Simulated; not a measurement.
# RaF₂: infrared lines

RaF₂ (space group Fm3̄m, No. 225), with a = 6.368 Å. The modes were computed with PBEsol by linear response (a plane-wave cutoff of 540 eV and 8 × 8 × 8 k-points). Each line is drawn with a width of 12 cm⁻¹, chosen for the plot; the lines are those of transverse modes, and the longitudinal ones of polar modes lie higher.

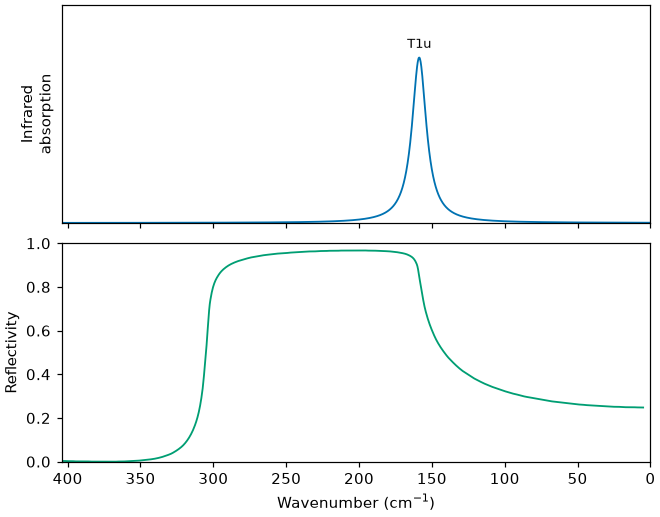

## Questions

1. At which wavenumber is the strongest infrared line?
2. How many lines does the infrared spectrum show, counting those above 3 % of the strongest?

## Answers

1. 158.7 cm⁻¹.
2. One, although there are 6 optical modes at the zone centre.

```
frequency (cm⁻¹)  modes  symmetry  infrared (strongest = 100)
           158.7      3       T1u                         100
           221.3      3       T2g                           0
```

More than 80 % of the light is reflected from about 155 to 300 cm⁻¹: the reststrahlen band. The reflectivity treats each mode as an oscillator whose damping is assumed to be 2 % of its frequency.

Measured cost: 8.4 s on 8 threads of Intel Xeon 6975P-C (Granite Rapids), shared host (DFPT phonons, PBEsol, RaF2, 3 atoms, k-mesh 8×8×8, cutoff 540 eV).
